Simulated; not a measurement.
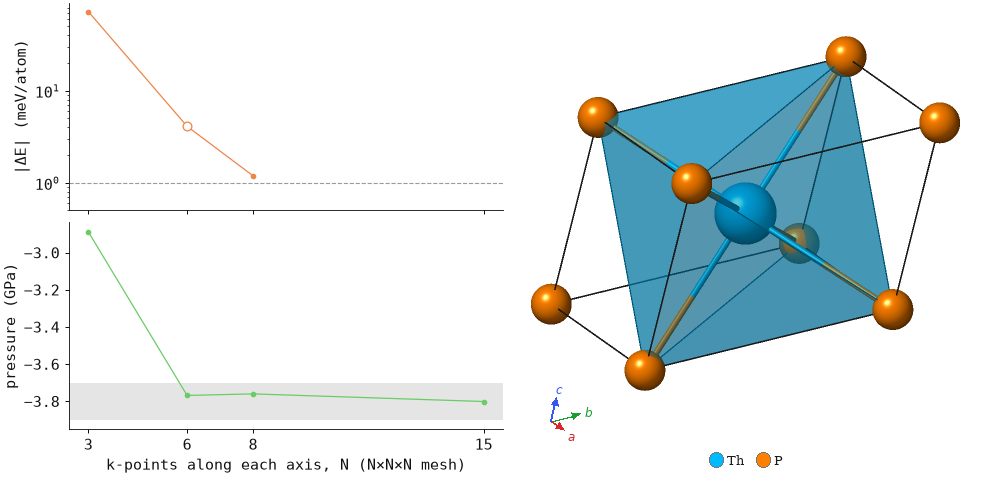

Beside the plot: the structure.

Scan of the k-point mesh.
The run: ThP (Fm-3m, 2 atoms in the cell), by DFT, PBEsol, PAW with the program's default frozen-core files, scalar-relativistic; cutoff 420 eV, Fermi–Dirac smearing of 0.08 eV.
ΔE is the free energy less its value at the densest setting, 15×15×15.
Dashed lines or grey bands mark the tolerance: 1 meV/atom and 0.1 GPa.
On logarithmic panels, open markers lie below the reference value and filled ones above.

### What is enough for the free energy to 1 meV/atom?

The free energy at the last setting but one, 8×8×8, is still more than 1 meV/atom from the densest setting's value, so the scan doesn't show it converged. It is off by 72 meV/atom at 3×3×3, 4.1 meV/atom at 6×6×6 and 1.2 meV/atom at 8×8×8.

### And the pressure, to 0.1 GPa?

The pressure is within 0.1 GPa of the densest setting's value from 6×6×6 on. It is −2.89 GPa at 3×3×3 and −3.80 GPa at 15×15×15.

Run times: 4 timed runs behind this (inputs of 2 atoms) took 3.1 to 7.2 s of wall time each, on one thread (processor not recorded). The program was a development build.
